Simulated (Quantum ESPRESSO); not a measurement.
# Collinear magnetic orders of NiC2S2N2 with Quantum ESPRESSO, part 2 of 3

A self-consistent run ends on one state, which hangs on the start. Several orders of NiC2S2N2 are started in Quantum ESPRESSO and their energies compared.

Quantum ESPRESSO 7.5; PBE with U = 6 eV on Ni d (ortho-atomic projectors); plane waves with GBRV 1.5 PBE potentials, no spin-orbit coupling.

So far, absolute magnetization (μB): step 2 (run 1 (ferro +)) 2.13.

### Step 3. Start 2: antiferro q=(0,1/2,0) +−

This order needs a doubled cell of 14 atoms. The wavevector q is in fractions of the reciprocal vectors of the crystal's primitive cell, as the cells of these inputs are built from it; moments change sign between cells as cos(2π q·R).

pw.in reads:

```
&CONTROL
  calculation = 'scf'
  prefix = 'pwscf'
  outdir = './tmp'
  pseudo_dir = './pseudo'
  disk_io = 'nowf'
/
&SYSTEM
  ibrav = 0
  celldm(1) = 8
  nat = 14
  ntyp = 5
  ecutwfc = 40
  ecutrho = 280
  nbnd = 64
  occupations = 'smearing'
  smearing = 'fd'
  degauss = 0.00367493
  nspin = 2
  starting_magnetization(1) = 0.1111
  starting_magnetization(2) = -0.1111
  starting_magnetization(3) = 0
  starting_magnetization(4) = 0
  starting_magnetization(5) = 0
/
&ELECTRONS
  conv_thr = 2.8d-08
  electron_maxstep = 150
  mixing_beta = 0.3
/
ATOMIC_SPECIES
Ni1    58.6934 ni_pbe_v1.4.uspp.F.UPF
Ni2    58.6934 ni_pbe_v1.4.uspp.F.UPF
C      12.0110 c_pbe_v1.2.uspp.F.UPF
S      32.0600 s_pbe_v1.4.uspp.F.UPF
N      14.0070 n_pbe_v1.2.uspp.F.UPF
CELL_PARAMETERS alat
   1.2409595244652   -0.4274194359467    0.0000000000000
   2.4819190489304    0.8548388718934    0.0000000000000
  -0.4379508051840    0.0000000000000    1.3882420918295
ATOMIC_POSITIONS crystal
Ni1     0.0000000000    0.0000000000    0.0000000000
Ni2     0.0000000000    0.5000000000    0.0000000000
C       0.7633000000    0.3816500000    0.2086000000
C       0.7633000000    0.8816500000    0.2086000000
C       0.2367000000    0.1183500000    0.7914000000
C       0.2367000000    0.6183500000    0.7914000000
S       0.6222000000    0.3111000000    0.2543000000
S       0.6222000000    0.8111000000    0.2543000000
S       0.3778000000    0.1889000000    0.7457000000
S       0.3778000000    0.6889000000    0.7457000000
N       0.8675000000    0.4337500000    0.1699000000
N       0.8675000000    0.9337500000    0.1699000000
N       0.1325000000    0.0662500000    0.8301000000
N       0.1325000000    0.5662500000    0.8301000000
K_POINTS automatic
8 4 4 0 0 0
HUBBARD {ortho-atomic}
U Ni1-3d 6.0000
U Ni2-3d 6.0000
```

Launch:

```sh
OMP_NUM_THREADS=1 mpirun -n 4 pw.x -nk 4 -in pw.in > pw.out
```

Output:

```text
[banner, memory and clock lines left out]
Program PWSCF v.7.5 starts

     Message from routine setup:
     using ibrav=0 with symmetry is DISCOURAGED, use correct ibrav instead

     bravais-lattice index     =            0
     lattice parameter (alat)  =       8.0000  a.u.
     unit-cell volume          =    1508.0198 (a.u.)^3
     number of atoms/cell      =           14
     number of atomic types    =            5
     number of electrons       =        96.00
     number of Kohn-Sham states=           64
     kinetic-energy cutoff     =      40.0000  Ry
     charge density cutoff     =     280.0000  Ry
     scf convergence threshold =      2.8E-08
     mixing beta               =       0.3000
     number of iterations used =            8  plain     mixing
     Exchange-correlation= SLA  PW   PBE  PBE
                           (   1   4   3   4   0   0   0)
     Hubbard projectors: ortho-atomic
     Hubbard parameters of DFT+U (Dudarev formulation) in eV:
     U(Ni1-3d) =  6.0000
     U(Ni2-3d) =  6.0000

     Internal variables: lda_plus_u =T, lda_plus_u_kind = 0

     Internal variables: orbital_resolved =F, hub_pot_fix =F, apply_U = F

     celldm(1)=   8.000000  celldm(2)=   0.000000  celldm(3)=   0.000000
     celldm(4)=   0.000000  celldm(5)=   0.000000  celldm(6)=   0.000000

     crystal axes: (cart. coord. in units of alat)
               a(1) = (   1.240960  -0.427419   0.000000 )
               a(2) = (   2.481919   0.854839   0.000000 )
               a(3) = (  -0.437951   0.000000   1.388242 )

     reciprocal axes: (cart. coord. in units 2 pi/alat)
               b(1) = (  0.402914 -1.169811  0.127108 )
               b(2) = (  0.201457  0.584906  0.063554 )
               b(3) = ( -0.000000  0.000000  0.720335 )

     PseudoPot. # 1 for Ni read from file:
     ni_pbe_v1.4.uspp.F.UPF
     Pseudo is Ultrasoft + core correction, Zval = 18.0

     PseudoPot. # 2 for Ni read from file:
     ni_pbe_v1.4.uspp.F.UPF
     Pseudo is Ultrasoft + core correction, Zval = 18.0

     PseudoPot. # 3 for C  read from file:
     c_pbe_v1.2.uspp.F.UPF
     Pseudo is Ultrasoft + core correction, Zval =  4.0

     PseudoPot. # 4 for S  read from file:
     s_pbe_v1.4.uspp.F.UPF
     Pseudo is Ultrasoft + core correction, Zval =  6.0

     PseudoPot. # 5 for N  read from file:
     n_pbe_v1.2.uspp.F.UPF
     Pseudo is Ultrasoft + core correction, Zval =  5.0

     atomic species   valence    mass     pseudopotential
     Ni1              18.00    58.69340     Ni( 1.00)
     Ni2              18.00    58.69340     Ni( 1.00)
     C                 4.00    12.01100     C ( 1.00)
     S                 6.00    32.06000     S ( 1.00)
     N                 5.00    14.00700     N ( 1.00)

     Starting magnetic structure
     atomic species   magnetization
     Ni1             0.111
     Ni2            -0.111
     C               0.000
     S               0.000
     N               0.000

      2 Sym. Ops., with inversion, found

   Cartesian axes

     site n.     atom                  positions (alat units)
         1        Ni1    tau(   1) = (   0.0000000   0.0000000   0.0000000  )
         2        Ni2    tau(   2) = (   1.2409595   0.4274194   0.0000000  )
         3        C      tau(   3) = (   1.8030923   0.0000000   0.2895873  )
         4        C      tau(   4) = (   3.0440518   0.4274194   0.2895873  )
         5        C      tau(   5) = (   0.2408760   0.0000000   1.0986548  )
         6        C      tau(   6) = (   1.4818355   0.4274194   1.0986548  )
         7        S      tau(   7) = (   1.4328791   0.0000000   0.3530300  )
         8        S      tau(   8) = (   2.6738387   0.4274194   0.3530300  )
         9        S      tau(   9) = (   0.6110891  -0.0000000   1.0352121  )
        10        S      tau(  10) = (   1.8520486   0.4274194   1.0352121  )
        11        N      tau(  11) = (   2.0786569   0.0000000   0.2358623  )
        12        N      tau(  12) = (   3.3196165   0.4274194   0.2358623  )
        13        N      tau(  13) = (  -0.0346887  -0.0000000   1.1523798  )
        14        N      tau(  14) = (   1.2062708   0.4274194   1.1523798  )

     number of k points=    68  Fermi-Dirac smearing, width (Ry)=  0.0037
                       cart. coord. in units 2pi/alat
        k(    1) = (   0.0000000   0.0000000   0.0000000), wk =   0.0078125
        k(    2) = (   0.0000000   0.0000000   0.1800839), wk =   0.0156250
        k(    3) = (   0.0000000   0.0000000  -0.3601677), wk =   0.0078125
        k(    4) = (   0.0503643   0.1462264   0.0158885), wk =   0.0156250
        k(    5) = (   0.0503643   0.1462264   0.1959724), wk =   0.0156250
        [... 63 further k-points ...]

     Dense  grid:   119239 G-vectors     FFT dimensions: (  60, 120,  64)

     Smooth grid:    51507 G-vectors     FFT dimensions: (  45,  90,  48)

     Check: negative core charge=   -0.000004
     Generating pointlists ...
     new r_m :   0.1927 (alat units)  1.5417 (a.u.) for type    1
     new r_m :   0.1927 (alat units)  1.5417 (a.u.) for type    2
     new r_m :   0.1158 (alat units)  0.9265 (a.u.) for type    3
     new r_m :   0.1549 (alat units)  1.2395 (a.u.) for type    4
     new r_m :   0.1158 (alat units)  0.9265 (a.u.) for type    5

     Initial potential from superposition of free atoms

     starting charge      91.9997, renormalised to      96.0000

     STARTING HUBBARD OCCUPATIONS:

     =================== HUBBARD OCCUPATIONS ===================
     ------------------------ ATOM    1 ------------------------
     Tr[ns(  1)] (up, down, total) =   5.00000  3.00000  8.00000
     Atomic magnetic moment for atom   1 =   2.00000
     [... lines left out ...]
     ------------------------ ATOM    2 ------------------------
     Tr[ns(  2)] (up, down, total) =   3.00000  5.00000  8.00000
     Atomic magnetic moment for atom   2 =  -2.00000
     [... lines left out ...]
     Number of occupied Hubbard levels =   16.0000

     Atomic wfc used for Hubbard projectors are orthogonalized

     Starting wfcs are   74 randomized atomic wfcs

     Self-consistent Calculation

     iteration #  1     ecut=    40.00 Ry     beta= 0.30
     Davidson diagonalization with overlap
     ethr =  1.00E-02,  avg # of iterations =  3.0

     =================== HUBBARD OCCUPATIONS ===================
     ------------------------ ATOM    1 ------------------------
     Tr[ns(  1)] (up, down, total) =   4.47334  1.22832  5.70167
     Atomic magnetic moment for atom   1 =   3.24502
     [... lines left out ...]
     ------------------------ ATOM    2 ------------------------
     Tr[ns(  2)] (up, down, total) =   1.22843  4.47331  5.70174
     Atomic magnetic moment for atom   2 =  -3.24488
     [... lines left out ...]
     Number of occupied Hubbard levels =   11.4034

     total energy              =    -901.78243473 Ry
     estimated scf accuracy    <      20.32530269 Ry

     total magnetization       =     0.00 Bohr mag/cell
     absolute magnetization    =     7.31 Bohr mag/cell

     iteration #  2     ecut=    40.00 Ry     beta= 0.30
     Davidson diagonalization with overlap
     ethr =  1.00E-02,  avg # of iterations =  3.0

     total energy              =    -907.52253229 Ry
     estimated scf accuracy    <      20.68180442 Ry

     total magnetization       =     0.00 Bohr mag/cell
     absolute magnetization    =     0.30 Bohr mag/cell

     [... further iterations left out ...]

     iteration # 22     ecut=    40.00 Ry     beta= 0.30
     Davidson diagonalization with overlap
     ethr =  1.23E-10,  avg # of iterations =  2.0

     total energy              =    -908.94526652 Ry
     estimated scf accuracy    <       0.00000006 Ry

     total magnetization       =     0.00 Bohr mag/cell
     absolute magnetization    =     3.88 Bohr mag/cell

     iteration # 23     ecut=    40.00 Ry     beta= 0.30
     Davidson diagonalization with overlap
     ethr =  6.12E-11,  avg # of iterations =  2.0

     Magnetic moment per site  (integrated on atomic sphere of radius R)
     atom   1 (R=0.193)  charge= 15.3636  magn=  1.5614
     atom   2 (R=0.193)  charge= 15.3636  magn= -1.5614
     atom   3 (R=0.116)  charge=  1.1017  magn= -0.0013
     atom   4 (R=0.116)  charge=  1.1017  magn=  0.0013
     atom   5 (R=0.116)  charge=  1.1017  magn=  0.0013
     atom   6 (R=0.116)  charge=  1.1017  magn= -0.0013
     atom   7 (R=0.155)  charge=  1.6021  magn= -0.0013
     atom   8 (R=0.155)  charge=  1.6021  magn=  0.0013
     atom   9 (R=0.155)  charge=  1.6021  magn=  0.0013
     atom  10 (R=0.155)  charge=  1.6021  magn= -0.0013
     atom  11 (R=0.116)  charge=  1.8916  magn= -0.0170
     atom  12 (R=0.116)  charge=  1.8916  magn=  0.0170
     atom  13 (R=0.116)  charge=  1.8916  magn=  0.0170
     atom  14 (R=0.116)  charge=  1.8916  magn= -0.0170

     End of self-consistent calculation

     =================== HUBBARD OCCUPATIONS ===================
     ------------------------ ATOM    1 ------------------------
     Tr[ns(  1)] (up, down, total) =   4.94709  3.35243  8.29952
     Atomic magnetic moment for atom   1 =   1.59466
     [... lines left out ...]
     ------------------------ ATOM    2 ------------------------
     Tr[ns(  2)] (up, down, total) =   3.35242  4.94709  8.29951
     Atomic magnetic moment for atom   2 =  -1.59466
     [... lines left out ...]
     Number of occupied Hubbard levels =   16.5990

     Number of k-points >= 100: set verbosity='high' to print the bands.

     the Fermi energy is     4.8472 ev

!    total energy              =    -908.94526682 Ry
     estimated scf accuracy    <       0.00000002 Ry
     smearing contrib. (-TS)   =      -0.00000000 Ry
     internal energy E=F+TS    =    -908.94526682 Ry

     The total energy is F=E-TS. E is the sum of the following terms:
     one-electron contribution =    -845.38006788 Ry
     hartree contribution      =     454.58191627 Ry
     xc contribution           =    -140.39308054 Ry
     ewald contribution        =    -377.94124102 Ry
     Hubbard energy            =       0.18720635 Ry

     total magnetization       =    -0.00 Bohr mag/cell
     absolute magnetization    =     3.88 Bohr mag/cell

     convergence has been achieved in  23 iterations
```

It took 5 min on 4 MPI ranks of AMD EPYC 9R45, shared host; peak memory 2.1 GiB.

Spin moment in the atom's sphere by atom:

| atom | spin moment in the atom's sphere (μB) |
| --- | --- |
| Ni1 | 1.56 |
| Ni2 | -1.56 |
| C3 | 0.00 |
| C4 | 0.00 |
| C5 | 0.00 |
| C6 | 0.00 |
| S7 | 0.00 |
| S8 | 0.00 |
| S9 | 0.00 |
| S10 | 0.00 |
| N11 | -0.02 |
| N12 | 0.02 |
| N13 | 0.02 |
| N14 | -0.02 |

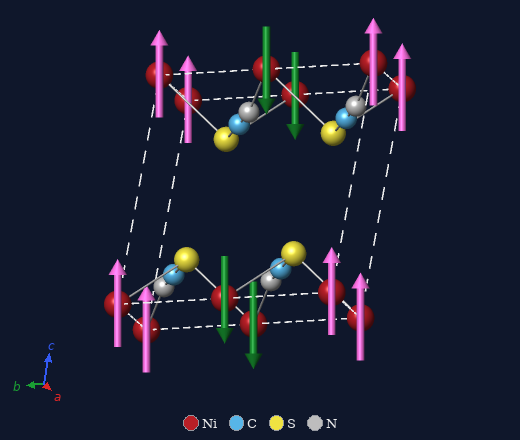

Spin moment in the atom's sphere as arrows, the longest 1.56 μB. Up and down stand for the sign. Arrows give size and sign along the axis of quantisation, drawn up and down the page. The two directions have two colours. Bonds to atoms that aren't drawn are left out. Some periodic images of atoms are drawn too.

This step gave:

```
smearing term TS       : 1.30e-9 eV
magnetization          : 0 μB
absolute magnetization : 3.876 μB
final state            : antiferromagnetic
```

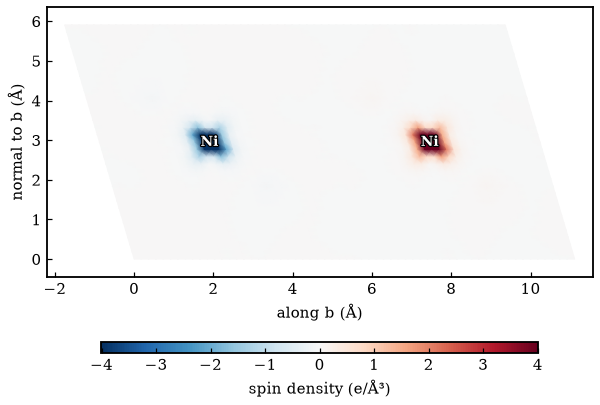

Spin density in the bc plane at fractional x = 0.000, with atoms of Ni within 0.2 Å of it. The map starts off the cell's origin, so that atoms lie inside it.

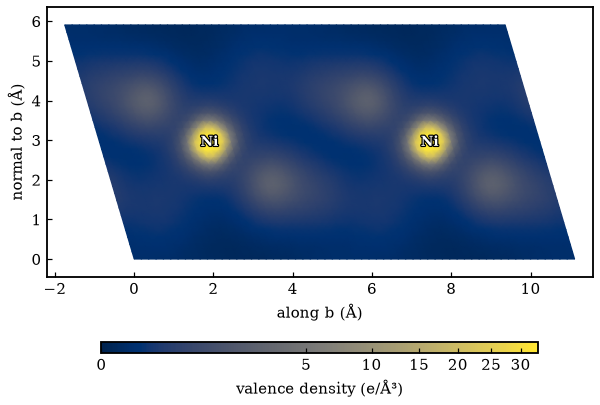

Valence density in the bc plane at fractional x = 0.000, with atoms of Ni within 0.2 Å of it. It is the smooth field of the valence electrons, not physical close to the nuclei. The map starts off the cell's origin, so that atoms lie inside it. The colour scale is stretched toward low values.

### Step 4. Start 3: antiferro q=(1/2,1/2,0) +−

This order needs a doubled cell of 14 atoms.

pw.in reads:

```
&CONTROL
  calculation = 'scf'
  prefix = 'pwscf'
  outdir = './tmp'
  pseudo_dir = './pseudo'
  disk_io = 'nowf'
/
&SYSTEM
  ibrav = 0
  celldm(1) = 8
  nat = 14
  ntyp = 5
  ecutwfc = 40
  ecutrho = 280
  nbnd = 64
  occupations = 'smearing'
  smearing = 'fd'
  degauss = 0.00367493
  nspin = 2
  starting_magnetization(1) = 0.1111
  starting_magnetization(2) = -0.1111
  starting_magnetization(3) = 0
  starting_magnetization(4) = 0
  starting_magnetization(5) = 0
/
&ELECTRONS
  conv_thr = 2.8d-08
  electron_maxstep = 150
  mixing_beta = 0.3
/
ATOMIC_SPECIES
Ni1    58.6934 ni_pbe_v1.4.uspp.F.UPF
Ni2    58.6934 ni_pbe_v1.4.uspp.F.UPF
C      12.0110 c_pbe_v1.2.uspp.F.UPF
S      32.0600 s_pbe_v1.4.uspp.F.UPF
N      14.0070 n_pbe_v1.2.uspp.F.UPF
CELL_PARAMETERS alat
   2.4819190489304   -0.8548388718934    0.0000000000000
   2.4819190489304    0.0000000000000    0.0000000000000
  -0.4379508051840    0.0000000000000    1.3882420918295
ATOMIC_POSITIONS crystal
Ni1     0.0000000000    0.0000000000    0.0000000000
Ni2     0.5000000000    0.0000000000    0.0000000000
C       0.0000000000    0.7633000000    0.2086000000
C       0.5000000000    0.7633000000    0.2086000000
C       0.0000000000    0.2367000000    0.7914000000
C       0.5000000000    0.2367000000    0.7914000000
S       0.0000000000    0.6222000000    0.2543000000
S       0.5000000000    0.6222000000    0.2543000000
S       0.0000000000    0.3778000000    0.7457000000
S       0.5000000000    0.3778000000    0.7457000000
N       0.0000000000    0.8675000000    0.1699000000
N       0.5000000000    0.8675000000    0.1699000000
N       0.0000000000    0.1325000000    0.8301000000
N       0.5000000000    0.1325000000    0.8301000000
K_POINTS automatic
4 8 4 0 0 0
HUBBARD {ortho-atomic}
U Ni1-3d 6.0000
U Ni2-3d 6.0000
```

Output:

```text
     [... lines left out ...]
Program PWSCF v.7.5 starts
     [... lines left out ...]
     number of atoms/cell      =           14
     [... lines left out ...]
     number of electrons       =        96.00
     number of Kohn-Sham states=           64
     kinetic-energy cutoff     =      40.0000  Ry
     charge density cutoff     =     280.0000  Ry
     scf convergence threshold =      2.8E-08
     [... lines left out ...]
      4 Sym. Ops., with inversion, found
     [... lines left out ...]
     number of k points=    46  Fermi-Dirac smearing, width (Ry)=  0.0037
     [... lines left out ...]
     iteration # 23     ecut=    40.00 Ry     beta= 0.30
     [... lines left out ...]
     Magnetic moment per site  (integrated on atomic sphere of radius R)
     atom   1 (R=0.193)  charge= 15.3655  magn=  1.5549
     atom   2 (R=0.193)  charge= 15.3656  magn= -1.5549
     atom   3 (R=0.116)  charge=  1.1014  magn=  0.0048
     atom   4 (R=0.116)  charge=  1.1014  magn= -0.0048
     atom   5 (R=0.116)  charge=  1.1014  magn=  0.0048
     atom   6 (R=0.116)  charge=  1.1014  magn= -0.0048
     atom   7 (R=0.155)  charge=  1.6018  magn= -0.0326
     atom   8 (R=0.155)  charge=  1.6018  magn=  0.0326
     atom   9 (R=0.155)  charge=  1.6018  magn= -0.0326
     atom  10 (R=0.155)  charge=  1.6018  magn=  0.0326
     atom  11 (R=0.116)  charge=  1.8933  magn= -0.0062
     atom  12 (R=0.116)  charge=  1.8933  magn=  0.0062
     atom  13 (R=0.116)  charge=  1.8933  magn= -0.0062
     atom  14 (R=0.116)  charge=  1.8933  magn=  0.0062
     [... lines left out ...]
     Tr[ns(  1)] (up, down, total) =   4.94578  3.35712  8.30290
     [... lines left out ...]
     Tr[ns(  2)] (up, down, total) =   3.35713  4.94578  8.30291
     [... lines left out ...]
     the Fermi energy is     4.9139 ev
!    total energy              =    -908.94639212 Ry
     estimated scf accuracy    <       0.00000002 Ry
     smearing contrib. (-TS)   =      -0.00000000 Ry
     [... lines left out ...]
     total magnetization       =     0.00 Bohr mag/cell
     absolute magnetization    =     3.98 Bohr mag/cell
     convergence has been achieved in  23 iterations
```

It took 4.3 min on 4 MPI ranks; peak memory 2.1 GiB; 17 min of CPU time.

Spin moment in the atom's sphere by atom:

| atom | spin moment in the atom's sphere (μB) |
| --- | --- |
| Ni1 | 1.55 |
| Ni2 | -1.55 |
| C3 | 0.00 |
| C4 | 0.00 |
| C5 | 0.00 |
| C6 | 0.00 |
| S7 | -0.03 |
| S8 | 0.03 |
| S9 | -0.03 |
| S10 | 0.03 |
| N11 | -0.01 |
| N12 | 0.01 |
| N13 | -0.01 |
| N14 | 0.01 |

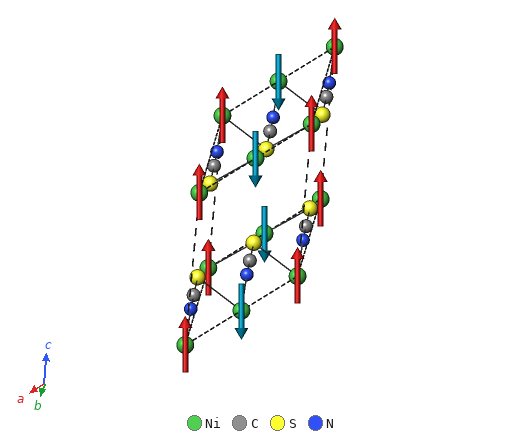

Spin moment in the atom's sphere as arrows, the longest 1.55 μB. Up and down stand for the sign. Arrows give size and sign along the axis of quantisation, drawn up and down the page. The two directions have two colours. Bonds to atoms that aren't drawn are left out. Some periodic images of atoms are drawn too.

Read from the output:

| Item | Value |
| --- | --- |
| smearing term TS | 2.75e-9 eV |
| magnetization | 0 μB |
| absolute magnetization | 3.985 μB |
| final state | antiferromagnetic |

[end of part 2 of 3]

[Logs and program files are shortened in this print: banners, set-up blocks, solver, clock and traceback lines can be left out without a mark of their own.]

[Logs are printed without paths, hosts, clocks, repeated set-up lines and the standing remarks that a program may print on its own settings, such as how far it seeks lower states.]

[Hosts, paths, dates, database ids (printed as entryN), source tags and the programs' standing remarks are cut or masked in the printed files.]

[Where a cell is said to come from a database of computed structures, the database is the Materials Project.]
